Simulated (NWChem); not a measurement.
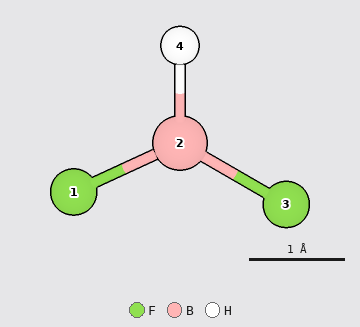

Fig. 1: The input geometry (ball-and-stick view, seen at a tilt; atoms are numbered from 1 in the order of the input). Bond lengths as drawn: B–F 1.31 Å and B–H 1.19 Å.

**Run report: BHF2, energy and gradient calculation (part 1 of 3)**

The run: energy and gradient calculation of BHF2. Method and program: B3LYP/3-21G, RKS, dispersion D2, COSMO-KS solvent water (NWChem 7.3.0).

The geometry comes from this level: PBE0-D4/def2-TZVP.

## The program's output
```
Northwest Computational Chemistry Package (NWChem) 7.3.0
             --------------------------------------------------------

           Job information
           ---------------

    nwchem branch   = 7.3.0
    use scalapack   = T
    input           = job.nw
    prefix          = job.
    data base       = ./job.db
    status          = startup
    nproc           =        1

           Memory information
           ------------------

    heap     =     72089600 doubles =      550.0 Mbytes
    stack    =     72089597 doubles =      550.0 Mbytes
    global   =    144179200 doubles =     1100.0 Mbytes (distinct from heap & stack)
    total    =    288358397 doubles =     2200.0 Mbytes
    verify   = yes
    hardfail = no

           Directory information
           ---------------------

  0 permanent = .
  0 scratch   = .

                                NWChem Input Module
                                -------------------

 Scaling coordinates for geometry "geometry" by  1.889725989
 (inverse scale =  0.529177249)

                             Geometry "geometry" -> ""
                             -------------------------

 Output coordinates in angstroms (scale by  1.889725989 to convert to a.u.)

  No.       Tag          Charge          X              Y              Z
 ---- ---------------- ---------- -------------- -------------- --------------
    1 F                    9.0000     1.15430000     0.45690000    -0.36190000
    2 B                    5.0000    -0.00190000    -0.03100000     0.02520000
    3 F                    9.0000    -1.09540000     0.52870000    -0.43890000
    4 H                    1.0000    -0.05700000    -0.95460000     0.77560000

      Atomic Mass
      -----------

      F                 18.998400
      B                 11.009310
      H                  1.007825

 Effective nuclear repulsion energy (a.u.)      61.8885592423

            Nuclear Dipole moment (a.u.)
            ----------------------------
        X                 Y               Z
 ---------------- ---------------- ----------------
     0.8760769683    14.6657854522   -11.9158561936

            XYZ format geometry
            -------------------
     4
 geometry
 F                     1.15430000     0.45690000    -0.36190000
 B                    -0.00190000    -0.03100000     0.02520000
 F                    -1.09540000     0.52870000    -0.43890000
 H                    -0.05700000    -0.95460000     0.77560000

 ==============================================================================
                                internuclear distances
 ------------------------------------------------------------------------------
       center one      |      center two      | atomic units |  angstroms
 ------------------------------------------------------------------------------
    2 B                |   1 F                |     2.48173  |     1.31328
    3 F                |   2 B                |     2.48152  |     1.31316
    4 H                |   2 B                |     2.25121  |     1.19129
 ------------------------------------------------------------------------------
                         number of included internuclear distances:          3
 ==============================================================================

 ==============================================================================
                                 internuclear angles
 ------------------------------------------------------------------------------
        center 1       |       center 2       |       center 3       |  degrees
 ------------------------------------------------------------------------------
    1 F                |   2 B                |   3 F                |   118.07
    1 F                |   2 B                |   4 H                |   120.96
    3 F                |   2 B                |   4 H                |   120.97
 ------------------------------------------------------------------------------
                            number of included internuclear angles:          3
 ==============================================================================

 Summary of "ao basis" -> "" (spherical)
 ------------------------------------------------------------------------------
       Tag                 Description            Shells   Functions and Types
 ---------------- ------------------------------  ------  ---------------------
 *                           3-21G                    on all atoms

 Summary of "cd basis" -> "" (spherical)
 ------------------------------------------------------------------------------
       Tag                 Description            Shells   Functions and Types
 ---------------- ------------------------------  ------  ---------------------
 *                  weigend coulomb fitting           on all atoms

                                 NWChem DFT Module
                                 -----------------

                      Basis "ao basis" -> "ao basis" (spherical)
                      -----
  [basis functions not shown]

 Summary of "ao basis" -> "ao basis" (spherical)
 ------------------------------------------------------------------------------
       Tag                 Description            Shells   Functions and Types
 ---------------- ------------------------------  ------  ---------------------
 F                           3-21G                   5        9   3s2p
 B                           3-21G                   5        9   3s2p
 H                           3-21G                   2        2   2s

                      Basis "cd basis" -> "cd basis" (spherical)
                      -----
  [basis functions not shown]

 Summary of "cd basis" -> "cd basis" (spherical)
 ------------------------------------------------------------------------------
       Tag                 Description            Shells   Functions and Types
 ---------------- ------------------------------  ------  ---------------------
 F                  weigend coulomb fitting         15       49   6s4p3d1f1g
 B                  weigend coulomb fitting         15       49   6s4p3d1f1g
 H                  weigend coulomb fitting          5       11   3s1p1d

 Summary of "ao basis" -> "ao basis" (spherical)
 ------------------------------------------------------------------------------
       Tag                 Description            Shells   Functions and Types
 ---------------- ------------------------------  ------  ---------------------
 F                           3-21G                   5        9   3s2p
 B                           3-21G                   5        9   3s2p
 H                           3-21G                   2        2   2s

 in cosmo_initialize ...
 calling solv_data for solv:h2o

 solvent parameters
 solvname_short: h2o
 solvname_long:  water
 dielec:       78.4000

          ---------------
          -cosmo- solvent
          ---------------
 Cosmo: Klamt-Schuurmann, doi: 10.1039/P29930000799
 SES surface, doi: 10.1002/jcc.540151009, ??
 dielectric constant -eps-     =  78.40
 screen = (eps-1)/(eps+1/2)    =   0.98099
 surface charge correction     = scale

  solvent excluded surface
 --------------------------

 ---------- ATOMIC COORDINATES (A.U.) ------------ VDWR(ANG.) --
     1    2.18131071    0.86341580   -0.68389184     1.720
     2   -0.00359048   -0.05858151    0.04762109     2.047
     3   -2.07000585    0.99909813   -0.82940074     1.720
     4   -0.10771438   -1.80393243    1.46567148     1.300
 number of -cosmo- surface points =      450
 molecular surface =     70.989 angstrom**2
 molecular volume  =     52.282 angstrom**3
 G(cav/disp)       =      1.215 kcal/mol
 -lineq- algorithm             =   0
 solvent radius (ang.)         =   0.500
 atomic radii =
 --------------
    1  9.000  1.720
    2  5.000  2.047
    3  9.000  1.720
    4  1.000  1.300
 ...... end of -cosmo- initialization ......

  Caching 1-el integrals

            General Information
            -------------------
          SCF calculation type: DFT
          Wavefunction type:  closed shell.
          No. of atoms     :     4
          No. of electrons :    24
           Alpha electrons :    12
            Beta electrons :    12
          Charge           :     0
          Spin multiplicity:     1
          Use of symmetry is: off; symmetry adaption is: off
          Maximum number of iterations:  50
          AO basis - number of functions:    29
                     number of shells:    17
          A Charge density fitting basis will be used.
          CD basis - number of functions:   158
                     number of shells:    50
          Convergence on energy requested:  1.00D-06
          Convergence on density requested:  1.00D-05
          Convergence on gradient requested:  5.00D-04

              XC Information
              --------------
                         B3LYP Method XC Potential
                     Hartree-Fock (Exact) Exchange  0.200
                        Slater Exchange Functional  0.800 local
                    Becke 1988 Exchange Functional  0.720 non-local
              Lee-Yang-Parr Correlation Functional  0.810
                  VWN I RPA Correlation Functional  0.190 local

             Grid Information
             ----------------
          Grid used for XC integration:  xfine
          Radial quadrature: Mura-Knowles
          Angular quadrature: Lebedev.
          Tag              B.-S. Rad. Rad. Pts. Rad. Cut. Ang. Pts.
          ---              ---------- --------- --------- ---------
          F                   0.50      100           7.0      1454
          B                   0.85      100           6.0      1454
          H                   0.35      100           6.0      1202
          Grid pruning is: on
          Number of quadrature shells:   400
          Spatial weights used:  Erf1

          Convergence Information
          -----------------------
          Convergence aids based upon iterative change in
          total energy or number of iterations.
          Levelshifting, if invoked, occurs when the
          HOMO/LUMO gap drops below (HL_TOL):  1.00D-02
          DIIS, if invoked, will attempt to extrapolate
          using up to (NFOCK): 10 stored Fock matrices.

                    Damping( 0%)  Levelshifting(0.5)       DIIS
                  --------------- ------------------- ---------------
          dE  on:    start            ASAP                start
          dE off:    2 iters         50 iters            50 iters

      Screening Tolerance Information
      -------------------------------
          Density screening/tol_rho:  1.00D-10
          AO Gaussian exp screening on grid/accAOfunc:  14
          CD Gaussian exp screening on grid/accCDfunc:  20
          XC Gaussian exp screening on grid/accXCfunc:  20
          Schwarz screening/accCoul:  1.00D-08

      Dispersion Parameters
      ---------------------

          s6 scale factor :        1.050000000000
              vdW contrib :       -0.000859931066

      Superposition of Atomic Density Guess
      -------------------------------------

 Sum of atomic energies:        -222.60711735

      Non-variational initial energy
      ------------------------------

 Total energy =    -223.201663
 1-e energy   =    -432.580925
 2-e energy   =     147.490703
 HOMO         =      -0.480605
 LUMO         =       0.093452

   Time after variat. SCF:      0.1

      3 Center 2 Electron Integral Information
      ----------------------------------------
          Maximum number of 3-center 2e- integrals is:          132878.
            This is reduced with Schwarz screening to:           84056.
            Incore requires a per proc buffer size of:           84057.
          Minimum dble words available (all nodes) is:       144169212
                   This is reduced (for later use) to:       143857982
                      proc 0 Suggested buffer size is:           84057
                         Max Suggested buffer size is:           84057
                              no. integral batches is:            1000

           0.084 MW buffer allocated for incore 3-center
          2e- integral storage on stack.

     ---------------------------------------------
      Total Density - Mulliken Population Analysis
     ---------------------------------------------

    Atom       Charge   Shell Charges
 -----------   ------   -------------------------------------------------------
    1 F    9     9.50   1.98  0.45  2.59  1.49  2.98
    2 B    5     3.94   1.99  0.41  0.76  0.47  0.32
    3 F    9     9.50   1.98  0.45  2.59  1.49  2.98
    4 H    1     1.06   0.43  0.63
   Time prior to 1st pass:      0.1

 Grid_pts file          = ./job.gridpts.0
 Record size in doubles =  12289        No. of grid_pts per rec  =   3070
 Max. records in memory =    210        Max. recs in file   = *********

           Memory utilization after 1st SCF pass:
           Heap Space remaining (MW):       35.94            35944784
          Stack Space remaining (MW):       72.00            72004172

   convergence    iter        energy       DeltaE   RMS-Dens  Diis-err    time
 ---------------- ----- ----------------- --------- --------- ---------  ------
     COSMO gas phase
 d= 0,ls=0.0,diis     1   -223.9473891376 -2.86D+02  3.74D-02  6.44D-01     0.5
 d= 0,ls=0.0,diis     2   -223.9430416022  4.35D-03  1.71D-02  1.05D+00     0.7
 d= 0,ls=0.0,diis     3   -224.0299787750 -8.69D-02  1.96D-03  1.45D-02     1.0
 d= 0,ls=0.0,diis     4   -224.0308281009 -8.49D-04  5.31D-04  3.76D-04     1.2
 d= 0,ls=0.0,diis     5   -224.0308873946 -5.93D-05  7.10D-05  2.54D-06     1.4
 d= 0,ls=0.0,diis     6   -224.0308878411 -4.46D-07  8.24D-06  7.27D-08     1.7

           Memory utilization after 1st SCF pass:
           Heap Space remaining (MW):       35.94            35943416
          Stack Space remaining (MW):       72.00            72004172

   convergence    iter        energy       DeltaE   RMS-Dens  Diis-err    time
 ---------------- ----- ----------------- --------- --------- ---------  ------
     COSMO solvation phase
 d= 0,ls=0.0,diis     1   -224.0336395408 -2.75D-03  1.27D-03  5.90D-04     2.0
 d= 0,ls=0.0,diis     2   -224.0337274249 -8.79D-05  4.26D-04  7.35D-04     2.3
 d= 0,ls=0.0,diis     3   -224.0337840991 -5.67D-05  5.44D-05  9.81D-06     2.6
 d= 0,ls=0.0,diis     4   -224.0337847802 -6.81D-07  1.72D-05  2.81D-07     2.9
 d= 0,ls=0.0,diis     5   -224.0337848214 -4.12D-08  1.96D-06  5.64D-09     3.2

         Total DFT energy =     -224.033784821440
      One electron energy =     -433.602639763514
           Coulomb energy =      173.066749343111
    Exchange-Corr. energy =      -25.354774052537
 Nuclear repulsion energy =       61.888559242293

    Dispersion correction =       -0.000859931066

             COSMO energy =       -0.030819659727

 Numeric. integr. density =       24.000000184258

     Total iterative time =      3.0s

                                   COSMO solvation results
                                   -----------------------

                 gas phase energy =      -224.030887841057
                 sol phase energy =      -224.033784821440
 (electrostatic) solvation energy =         0.002896980383 (    1.82 kcal/mol)

                       DFT Final Molecular Orbital Analysis
                       ------------------------------------

 Vector    1  Occ=2.000000D+00  E=-2.459271D+01
              MO Center= -1.9D-01,  5.0D-01, -4.1D-01, r^2= 1.2D+00
   Bfn.  Coefficient  Atom+Function         Bfn.  Coefficient  Atom+Function
  ----- ------------  ---------------      ----- ------------  ---------------
    19      0.759553  3 F  s                  1      0.621282  1 F  s
    20      0.079999  3 F  s                  2      0.065604  1 F  s
    24     -0.031816  3 F  s                  6     -0.026459  1 F  s

 Vector    2  Occ=2.000000D+00  E=-2.459229D+01
              MO Center=  2.5D-01,  4.9D-01, -3.9D-01, r^2= 1.2D+00
   Bfn.  Coefficient  Atom+Function         Bfn.  Coefficient  Atom+Function
  ----- ------------  ---------------      ----- ------------  ---------------
     1      0.759461  1 F  s                 19     -0.621170  3 F  s
     2      0.079152  1 F  s                 20     -0.064571  3 F  s
     6     -0.029651  1 F  s

 Vector    3  Occ=2.000000D+00  E=-6.826309D+00
              MO Center= -1.9D-03, -3.1D-02,  2.5D-02, r^2= 4.2D-02
   Bfn.  Coefficient  Atom+Function         Bfn.  Coefficient  Atom+Function
  ----- ------------  ---------------      ----- ------------  ---------------
    10      0.985865  2 B  s                 11      0.103640  2 B  s
    15     -0.035446  2 B  s

 Vector    4  Occ=2.000000D+00  E=-1.243999D+00
              MO Center=  2.3D-02,  4.4D-01, -3.6D-01, r^2= 1.3D+00
   Bfn.  Coefficient  Atom+Function         Bfn.  Coefficient  Atom+Function
  ----- ------------  ---------------      ----- ------------  ---------------
     6      0.522635  1 F  s                 24      0.524390  3 F  s
     1     -0.169273  1 F  s                 19     -0.169842  3 F  s
     2      0.161587  1 F  s                 20      0.162137  3 F  s
    10     -0.090123  2 B  s                 11      0.080762  2 B  s
     7     -0.066614  1 F  px                25      0.063814  3 F  px
```

The NWChem run behind this (4 atoms in its input) took 4.2 s of wall time on one thread of AMD EPYC 7B13 (Zen 3). Launch command: `nwchem job.nw > job.out`. The host was shared with other jobs, which can slow a run.
